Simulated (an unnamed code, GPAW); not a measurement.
# Polarisability and absorbance of two-dimensional TiBr (model structure), part 2 of 2

A sheet has no bulk dielectric constant, so the results for TiBr (model structure) are given per area. The cell was made here by substitution or stacking, whether or not such a phase is known. The cell is first relaxed with the unnamed code.

GPAW 26.7.0; DFT, PBE, plane-wave PAW (GPAW data sets), scalar-relativistic, RPA, optical limit.

So far: The structure; Relaxation.

### 3. Ground state

The self-consistent density comes first; it also tells whether there is a gap, which decides the occupations and the need for a Drude term.

This step: DFT, PBE, plane-wave PAW (GPAW data sets), scalar-relativistic, ground state (GPAW 26.7.0).

The cell differs from the one that the last finished run ended in (c 35.902 → 22.341 Å).

gs.py

```python
from ase import Atoms
from ase.dft.bandgap import bandgap
from gpaw import GPAW, PW, FermiDirac

atoms = Atoms(['Br', 'Br', 'Ti', 'Ti'],
              cell=[[3.304802228276, 0.000000002922, 0.000000000000],
                    [-1.652401116669, 2.862042682710, 0.000000000000],
                    [0.000000000000, 0.000000000000, 22.341300550000]],
              scaled_positions=[[1.000000000000, 1.000000000000, 0.370432916200],
                                [0.333333333333, 0.666666666667, 0.629567083800],
                                [1.000000000000, 1.000000000000, 0.548904402300],
                                [0.333333333333, 0.666666666667, 0.451095597700]],
              pbc=[True, True, False])
atoms.calc = GPAW(mode=PW(450), xc='PBE', kpts={'size': (8, 8, 1), 'gamma': True},
                  occupations=FermiDirac(0.05), maxiter=150, txt='gs.txt')
print('energy (eV)', atoms.get_potential_energy())
print('Fermi level (eV)', atoms.calc.get_fermi_level())
print('valence electrons', atoms.calc.get_number_of_electrons())
print('gap (eV)', bandgap(atoms.calc, output=None)[0])
print('direct gap (eV)', bandgap(atoms.calc, direct=True, output=None)[0])
atoms.calc.write('gs.gpw')
```

Launch:

```sh
$ OMP_NUM_THREADS=1 python gs.py
```

Numbers of over 12 decimals in the logs are rounded to 6 here.

Output:

```text
__  _  _
 | _ |_)|_||  |
 |__||  | ||/\| - 26.7.0

Versions:
  Python: 3.12.14
  ASE:    3.29.0
  Numpy:  2.5.5
  Scipy:  1.18.1
  Libxc:  7.0.0

Input parameters:
  mode=PW(ecut=450.000000),
  kpts=MonkhorstPack(size=(8, 8, 1), gamma=True),
  maxiter=150,
  occupations=Occupations(name='fermi-dirac', width=0.05, fixmagmom=False),
  xc=XC(name='PBE')

Diagonalizing LCAO Hamiltonian
Converting LCAO to pw mode

       Br

            Ti

       Ti

            Br

Atoms  # Å, Bohr magnetons
|   | symbol |         x |        y |         z |    initial magnetic moments |
| 0 |     Br |  1.652401 | 2.862043 |  8.275953 | ( 0.0000,  0.0000,  0.0000) |
| 1 |     Br | -0.000000 | 1.908028 | 14.065347 | ( 0.0000,  0.0000,  0.0000) |
| 2 |     Ti |  1.652401 | 2.862043 | 12.263238 | ( 0.0000,  0.0000,  0.0000) |
| 3 |     Ti | -0.000000 | 1.908028 | 10.078062 | ( 0.0000,  0.0000,  0.0000) |

Unit cell  # Å
| periodic |         x |        y |         z |   lengths |     angles |
|      yes |  3.304802 | 0.000000 |  0.000000 |  3.304802 |  90.000000 |
|      yes | -1.652401 | 2.862043 |  0.000000 |  3.304802 |  90.000000 |
|       no |  0.000000 | 0.000000 | 22.341301 | 22.341301 | 120.000000 |

Number of symmetries: 6
Symmetry operations  # r_c * U_cc + t_c -> r_c
|   | kind |            matrix            |
| 0 |  σ   |  1, 1, 0,  0,-1, 0,  0, 0, 1 |
| 1 |  E   |  1, 0, 0,  0, 1, 0,  0, 0, 1 |
| 2 |  C3  |  0, 1, 0, -1,-1, 0,  0, 0, 1 |
| 3 |  σ   |  0,-1, 0, -1, 0, 0,  0, 0, 1 |
| 4 |  σ   | -1, 0, 0,  1, 1, 0,  0, 0, 1 |
| 5 |  C3  | -1,-1, 0,  1, 0, 0,  0, 0, 1 |

BZ-sampling:
  Number of BZ points: 64
  Number of IBZ points: 10

  Monkhorst-Pack size: [8, 8, 1]
  Monkhorst-Pack shift: [0.0625, 0.0625, 0.0]

K-points  # in reciprocal-cell coordinates
|   |                                coordinates |     weight |
| 0 | (  0.00000000,   0.00000000,   0.00000000) | 0.01562500 |
| 1 | (  0.12500000,   0.00000000,   0.00000000) | 0.09375000 |
| 2 | (  0.25000000,  -0.12500000,   0.00000000) | 0.09375000 |
| 3 | (  0.25000000,   0.00000000,   0.00000000) | 0.09375000 |
| 4 | (  0.37500000,  -0.12500000,   0.00000000) | 0.18750000 |
| 5 | (  0.37500000,   0.00000000,   0.00000000) | 0.09375000 |
| 6 | (  0.37500000,   0.37500000,   0.00000000) | 0.09375000 |
| 7 | (  0.50000000,   0.25000000,   0.00000000) | 0.09375000 |
| 8 | (  0.50000000,   0.37500000,   0.00000000) | 0.18750000 |
| 9 | (  0.50000000,   0.50000000,   0.00000000) | 0.04687500 |

Plane wave coefficients: 4594
Cutoff: 450.000000 eV

Spin-components: 1 (collinear spins)
Bands:           27
Projectors:      22
Spin-degeneracy: 2
Datatype:        complex128

Parallelization:
  kpt:    1
  domain: 1
  band:   1

Density:
  Valence electrons: 38.0
  Components: 1
  Grid points: [ 18  18 112]
  Charge: 0.0  # |e|

Potential:
  Grid points: [ 18  18 112]

species:
  Br:
    name:    Bromine
    id:
    Z:       35.0
    valence: 7
    core:    28
    charge:  0.0  # [|e|]
    compensation charges:
      type: gauss
      rc: 0.35  # [Å]
      lmax: 2
    cutoffs:
      filter: 1.98  # [Å]
      core: 2.38  # [Å]
    projectors
    | kind |    occ | energy [eV] | rcut [Å] |
    |   4s |  2.000 |     -20.121 |    1.111 |
    |   4p |  5.000 |      -7.861 |    1.111 |
    |    s |        |       7.091 |    1.111 |
    |    p |        |      19.351 |    1.111 |
    |    d |        |       0.000 |    1.111 |

    Using partial waves for Br as LCAO basis

  Ti:
    name:    Titanium
    id:
    Z:       22.0
    valence: 12
    core:    10
    charge:  0.0  # [|e|]
    compensation charges:
      type: gauss
      rc: 0.38  # [Å]
      lmax: 2
    cutoffs:
      filter: 2.23  # [Å]
      core: 1.02  # [Å]
    projectors
    | kind |    occ | energy [eV] | rcut [Å] |
    |   3s |  2.000 |     -62.623 |    1.270 |
    |   4s |  2.000 |      -4.466 |    1.270 |
    |   3p |  6.000 |     -38.862 |    1.058 |
    |   4p |  0.000 |      -1.466 |    1.058 |
    |   3d |  2.000 |      -4.258 |    1.058 |
    |    d |        |      22.953 |    1.058 |

    Using partial waves for Ti as LCAO basis

Reference energy: -188252.524022  # eV

eigensolver:
  PPCG
  Converge bands: occupied
  niter=2

density mixing:
  MSR1-Mixer
  Pratt-step length: 0.05
  Maximum mixing coefficient: 0.75
  Old densities: 10
  SVD Regularization: 0.005
  Good broyden scale: 1.0
  Trust region scale: 1.0
  Backstep threshold: 4.0
  History deletion threshold: 6.0
  Fourier metric: weight=20.0, sigma=0.015

occupation numbers:
  Fermi-Dirac:
    width: 0.0500  # eV

poisson solver:
  ecut: 3600.000000  # eV

xc functional:
  name: PBE with 2 nearest neighbor stencil

convergence criteria:
- Maximum [total energy] change in last 3 cyles: 0.0005 eV / valence electron
- Maximum integral of absolute [dens]ity change: 0.0001 electrons / valence electron
- Maximum integral of absolute [eigenst]ate change: 4e-08 eV^2 / valence electron
maximum number of iterations: 150

SCF iterations
|iter     |      energy | eigst |  dens |
|iter:   1||  -20.809866 | -0.02 |       |
|iter:   2||  -20.208848 | -1.78 | -1.20 |
|iter:   3||  -19.496069 | -0.90 | -1.27 |
|iter:   4||  -19.442757 | -2.11 | -1.65 |
|iter:   5||  -19.446412 | -2.68 | -1.93 |
|iter:   6||  -19.446338c| -3.45 | -2.58 |
|iter:   7||  -19.446440c| -4.17 | -3.08 |
|iter:   8||  -19.446454c| -4.82 | -3.69 |
|iter:   9||  -19.446456c| -5.25 | -4.22c|
|iter:  10||  -19.446457c| -5.74 | -4.74c|
|iter:  11||  -19.446457c| -6.16 | -4.67c|
|iter:  12||  -19.446457c| -6.58 | -4.89c|
|iter:  13||  -19.446457c| -6.96 | -5.73c|
|iter:  14||  -19.446457c| -7.39 | -6.16c|
|iter:  15||  -19.446457c| -7.63c| -6.36c|

Converged in 15 steps
Energy contributions relative to reference atoms: (reference = -188252.524022)

Energy contributions:
  Kinetic:          25.679419
  Coulomb:         -24.933655
  Zero:             -0.168449
  External:          0.000000
  Xc:              -20.012124
  Entropy:          -0.023296
  Spinorbit:         0.000000
  ----------------------------
  Free energy:     -19.458105
  Extrapolated:    -19.446457

dipole moment: (-39.792940, 22.974459, -0.000035)  # |e|*Ang

Fermi level: 0.301
Eigenvalues  # (at kpt = [0.000, 0.000, 0.000])
| band index |      eig [eV] | occ [0-2] |
|          0 |       -57.018 |     2.000 |
|        ... |               |           |
|         10 |        -6.072 |     2.000 |
|         11 |        -5.565 |     2.000 |
|         12 |        -2.162 |     2.000 |
|         13 |        -2.162 |     2.000 |
|         14 |        -2.058 |     2.000 |
|         15 |        -2.058 |     2.000 |
|         16 |        -1.949 |     2.000 |
|         17 |        -0.828 |     2.000 |
|         18 |         0.484 |     0.050 |
|         19 |         0.484 |     0.050 |
|         20 |         1.076 |     0.000 |
|         21 |         1.076 |     0.000 |
|         22 |         1.100 |     0.000 |
|         23 |         2.214 |     0.000 |
|         24 |         2.214 |     0.000 |
|         25 |         2.234 |     0.000 |
|         26 |         2.234 |     0.000 |

No gap
No difference between direct/indirect transitions
vacuum-level: 4.386  # V

--- standard output ---
energy (eV) -19.446457
Fermi level (eV) 0.300662
valence electrons 38.0
gap (eV) 0.0
direct gap (eV) 0.0
```

This run has no spin polarisation, although Ti can carry a moment.

Read-outs, printed or worked out from the files:

```
energy       : -19.45 eV
Fermi energy : 0.3007 eV
electrons    : 38
```

There are states at the Fermi level within the smearing, so the occupations stay smeared and the carriers get a Drude term.

### 4. Bands for the response

At the fixed density, many empty bands are solved on the mesh of the response, since the spectrum sums over them.

This step: DFT, PBE, plane-wave PAW (GPAW data sets), scalar-relativistic, bands at fixed density (GPAW 26.7.0).

nscf.py

```python
from ase.dft.bandgap import bandgap
from gpaw import GPAW, FermiDirac

calc = GPAW('gs.gpw').fixed_density(kpts={'size': (30, 30, 1), 'gamma': True}, nbands=65, convergence={'bands': 59},
                                    occupations=FermiDirac(0.05), txt='nscf.txt')
print('gap (eV)', bandgap(calc, output=None)[0])
print('direct gap (eV)', bandgap(calc, direct=True, output=None)[0])
print('top band over the Fermi level (eV)', min(calc.get_eigenvalues(kpt=k)[58] for k in range(len(calc.get_ibz_k_points()))) - calc.get_fermi_level())
calc.write('full.gpw', mode='all')
```

Launch:

```sh
$ OMP_NUM_THREADS=1 python nscf.py
```

Output:

```text
Diagonalizing LCAO Hamiltonian
Converting LCAO to pw mode
convergence criteria:
- Maximum integral of absolute [eigenst]ate change: 4e-08 eV^2 / valence electron
maximum number of iterations: 150

SCF iterations
|iter     |      energy | eigst |  dens |
|iter:   1||             | +3.19 |       |
|iter:   2||             | +1.94 |       |
|iter:   3||             | +0.90 |       |
|iter:   4||             | -0.33 |       |
|iter:   5||             | -1.23 |       |
|iter:   6||             | -2.15 |       |
|iter:   7||             | -2.90 |       |
|iter:   8||             | -3.69 |       |
|iter:   9||             | -4.30 |       |
|iter:  10||             | -5.00 |       |
|iter:  11||             | -5.62 |       |
|iter:  12||             | -6.27 |       |
|iter:  13||             | -6.89 |       |
|iter:  14||             | -7.41c|       |
SCF steps: 14
  __  _  _
 | _ |_)|_||  |
 |__||  | ||/\| - 26.7.0

Versions:
  Python: 3.12.14
  ASE:    3.29.0
  Numpy:  2.5.5
  Scipy:  1.18.1
  Libxc:  7.0.0

Input parameters:
  mode=PW(ecut=450.000000),
  convergence={'bands': 59},
  gpts=array([ 18,  18, 112]),
  kpts=MonkhorstPack(size=(30, 30, 1), gamma=True),
  maxiter=150,
  nbands=65,
  occupations=Occupations(name='fermi-dirac', width=0.05, fixmagmom=False),
  parallel={},
  xc=XC(name='PBE')

--- standard output ---
gap (eV) 0.0
direct gap (eV) 0.0
top band over the Fermi level (eV) 15.785630
```

### 5. Dielectric function, RPA

Local fields let the induced charge screen the field inside the cell, which as a rule lowers ε, most along directions where the density is uneven.

This step: DFT, PBE, plane-wave PAW (GPAW data sets), scalar-relativistic, RPA, optical limit (GPAW 26.7.0).

df.py

```python
from gpaw.response.df import DielectricFunction

df = DielectricFunction('full.gpw', frequencies={'type': 'nonlinear', 'domega0': 0.03, 'omega2': 8},
                        ecut=30,
                        eta=0.1,
                        nbands=59,
                        truncation='2D',
                        rate=0.1,
                        txt='df.txt')
for direction in ['x', 'z']:
    df.get_polarizability(xc='RPA', direction=direction, filename=f'df_{direction}.csv')
```

Launch:

```sh
$ OMP_NUM_THREADS=1 python df.py
```

Output:

```text
Using integrator: PointIntegrator
NonLinearFrequencyDescriptor(from 0.000 to 77.231 eV, 516 points)
Nonperiodic BCs:  [False False  True]
Using integrator: PointIntegrator
NonLinearFrequencyDescriptor(from 0.000 to 77.231 eV, 516 points)
Nonperiodic BCs:  [False False  True]
Using integrator: PointIntegrator

Calculating chi0 body with:
    Ground state adapter containing:
    Number of spins: 1
    Number of kpoints: 900
    Number of irreducible kpoints: 91
    Number of completely occupied states: 17
    Number of partially occupied states: 21

    Linear response parametrization:
    q_c: [0.0, 0.0, 0.0]
    Number of frequency points: 516
    Planewave cutoff: 30.0
    Number of bands: 59
    Number of planewaves: 97
    Broadening (eta): 0.1

Integrating chi0 body.

Symmetries of q_c:
    Direct symmetries (Uq -> q): 6
    Indirect symmetries (TUq -> q): 6
In total 12 allowed symmetries.

91 groups of equivalent kpoints. 89.888889% reduction.

Integral kind: spectral function

Calculating chi0 optical extensions with:
    Ground state adapter containing:
    Number of spins: 1
    Number of kpoints: 900
    Number of irreducible kpoints: 91
    Number of completely occupied states: 17
    Number of partially occupied states: 21

    Linear response parametrization:
    Number of frequency points: 516
    Planewave cutoff: 30.0
    Number of bands: 59
    Number of planewaves: 97
    Broadening (eta): 0.1
Integrating chi0 head and wings.

Symmetries of q_c:
    Direct symmetries (Uq -> q): 6
    Indirect symmetries (TUq -> q): 6
In total 12 allowed symmetries.

91 groups of equivalent kpoints. 89.888889% reduction.

Integral kind: spectral function wings

Calculating drude chi0 with:
    Number of frequency points:516
    Plasma frequency decay rate: 0.1 eV

    Ground state adapter containing:
    Number of spins: 1
    Number of kpoints: 900
    Number of irreducible kpoints: 91
    Number of completely occupied states: 17
    Number of partially occupied states: 21

Symmetries of q_c:
    Direct symmetries (Uq -> q): 6
    Indirect symmetries (TUq -> q): 6
In total 12 allowed symmetries.

91 groups of equivalent kpoints. 89.888889% reduction.

Integral kind: intraband
Plasma frequency:
[[0.98-0.j 0.  -0.j 0.  -0.j]
 [0.  -0.j 0.98-0.j 0.  -0.j]
 [0.  -0.j 0.  -0.j 0.03+0.j]]
```

Read-outs, printed or worked out from the files:

| Property | Result |
| --- | --- |
| strongest absorbance peak | 10.43 eV |
| peak absorbance | 15.98 % |

Some rows of df_x.csv (energy; Re and Im without local fields; Re and Im with them):

```text
0.000000, 216.189331, -0.000000, 215.812928, -0.000000
0.460735, 5.057315, 15.652039, 4.550584, 15.719356
0.943989, 7.883694, 13.147921, 7.748067, 12.610901
1.451455, -2.834089, 14.294758, -2.859718, 15.154307
1.984998, 0.529627, 4.813925, -0.445216, 4.460154
2.546682, 3.904022, 4.063294, 3.493151, 3.882746
3.138794, 2.944537, 8.232514, 3.059991, 6.481881
3.763875, 0.266249, 4.973122, 0.325122, 5.512966
4.424758, -0.666258, 3.467375, -1.017803, 3.389154
5.124608, 0.385240, 2.642222, -0.062635, 2.421265
5.866977, 0.615344, 2.170661, 0.332529, 2.091098
6.655862, 0.493941, 3.029115, 0.142893, 2.723944
7.495775, -0.287391, 1.905078, -0.453956, 1.761788
8.391833, 1.087449, 2.471735, 0.668953, 2.246414
9.349861, 0.185495, 2.058907, -0.309597, 1.796799
10.376517, -0.184676, 4.258856, 0.008311, 2.875667
11.479449, -1.421961, 2.250813, -1.131228, 1.770592
12.667487, -1.156171, 2.178534, -0.596774, 1.483286
13.950874, -1.592586, 1.251477, -1.003118, 1.331931
15.341572, -1.300541, 0.849843, -0.895911, 0.981419
```

The absorbance of the free sheet, E ∥ x has structure finer than the step of the table below, so its rows give means over 1 eV, whole bins alone (the curve runs from 0.305 to 15.7 eV). Peaks (eV: height): 1.3: 13.4, 3.3: 15.2, 3.8: 12.4, 7.1: 10.8, 8.9: 13.6, 10.4: 16.0, 13.0: 11.9.

Table of absorbance of the free sheet, E ∥ x by photon energy; means over each step:

| photon energy (eV) | absorbance of the free sheet, E ∥ x (%) |
| --- | --- |
| 1 | 7.86 |
| 2 | 5.69 |
| 3 | 10.2 |
| 4 | 10.6 |
| 5 | 7.82 |
| 6 | 8.04 |
| 7 | 9.94 |
| 8 | 8.17 |
| 9 | 11.4 |
| 10 | 12.6 |
| 11 | 14.3 |
| 12 | 10.5 |
| 13 | 11.1 |
| 14 | 10.3 |
| 15 | 8.68 |

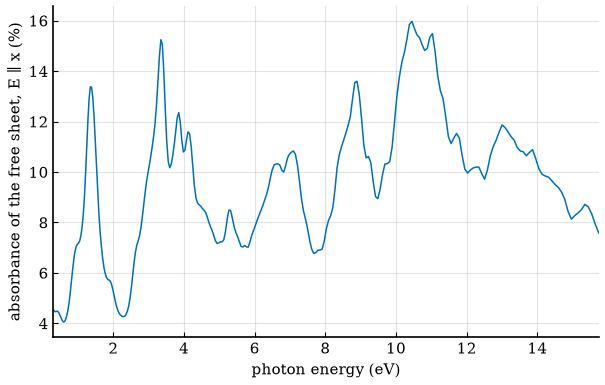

Absorbance of the free sheet, E ∥ x against photon energy.

The Im polarisability per area has structure finer than the step of the table below, so its rows give means over 1 eV, whole bins alone (the curve runs from 0.305 to 15.7 eV). Peaks (eV: height): E ∥ x 1.3: 18.1, 3.3: 8.52; E ∥ z 10.9: 0.346, 13.4: 0.459.

Table of Im polarisability per area by photon energy; means over each step:

| photon energy (eV) | E ∥ x (Å) | E ∥ z (Å) |
| --- | --- | --- |
| 1 | 13.1 | 0.00289 |
| 2 | 5.07 | 0.00406 |
| 3 | 5.94 | 0.0110 |
| 4 | 4.74 | 0.0139 |
| 5 | 2.68 | 0.0451 |
| 6 | 2.29 | 0.0965 |
| 7 | 2.50 | 0.0884 |
| 8 | 1.75 | 0.0820 |
| 9 | 2.27 | 0.143 |
| 10 | 2.28 | 0.245 |
| 11 | 2.42 | 0.305 |
| 12 | 1.55 | 0.267 |
| 13 | 1.52 | 0.382 |
| 14 | 1.29 | 0.420 |
| 15 | 1.00 | 0.432 |

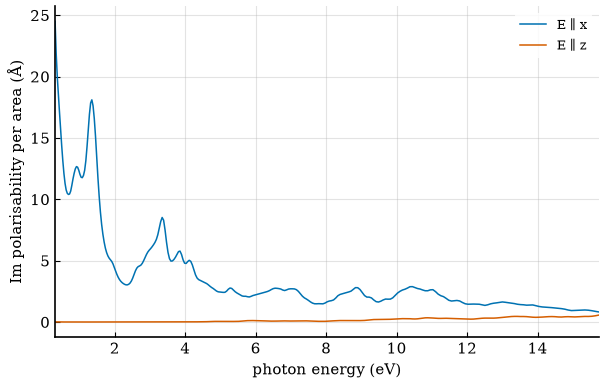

Im polarisability per area against photon energy.

Re polarisability per area against photon energy:

| photon energy (eV) | E ∥ x (Å) | E ∥ z (Å) |
| --- | --- | --- |
| 2 | -0.377 | 0.577 |
| 4 | -0.628 | 0.611 |
| 6 | 0.429 | 0.627 |
| 8 | 0.484 | 0.701 |
| 10 | 0.564 | 0.765 |
| 12 | -0.921 | 0.694 |
| 14 | -1.00 | 0.707 |

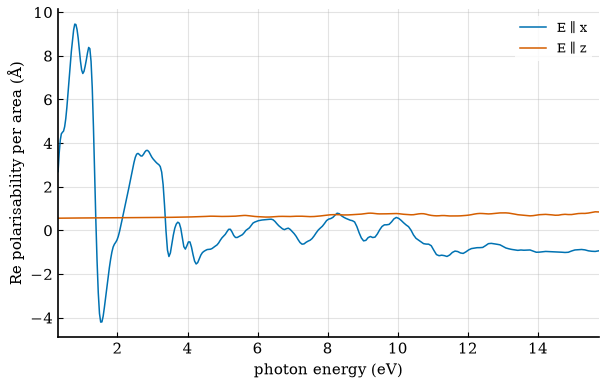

Re polarisability per area, plotted against photon energy.

### 6. Results

```
strongest absorbance peak : 10.4 eV
peak absorbance           : 16.0 %
```

What this shows: At this level (PBE, RPA) the TiBr sheet is metallic or nearly so and absorbs 4.3 % of green light at normal incidence. In the base run the highest peak of the absorbance, the carriers’ rise at the lowest energies apart, is 16.0 % of normally incident light, at 10.43 eV (E ∥ x, up to 16 eV). The carriers' damping of 0.1 eV is typed, not computed; it shapes the response at the lowest energies. The run has no spin polarisation; magnetic order or correlation, untested here, could change the spectrum. The sum runs over mesh points, so small or evenly spaced maxima can still be ripples of the mesh. The curves end at 16 eV, about where the summed bands run out. GPAW gives the polarisability directly, with the Coulomb interaction cut off across the sheet. In this version of GPAW the matrix elements of the optical limit are incomplete, which can lower ε − 1 by up to a tenth where first-row anions or d states rule, and shift it by more in d metals. GPAW's carrier term has the form −ωp²/(ω + i·rate)², which damps like twice the rate and fails at low energy, so the curves leave the lowest energies out.

[Machine, clock and banner lines and Python warnings are left out of the logs.]

[Logs are printed without paths, hosts, clocks, repeated set-up lines and the standing remarks that a program may print on its own settings, such as how far it seeks lower states.]

[Hosts, paths, dates, database ids (printed as entryN), source tags and the programs' standing remarks are cut or masked in the printed files.]
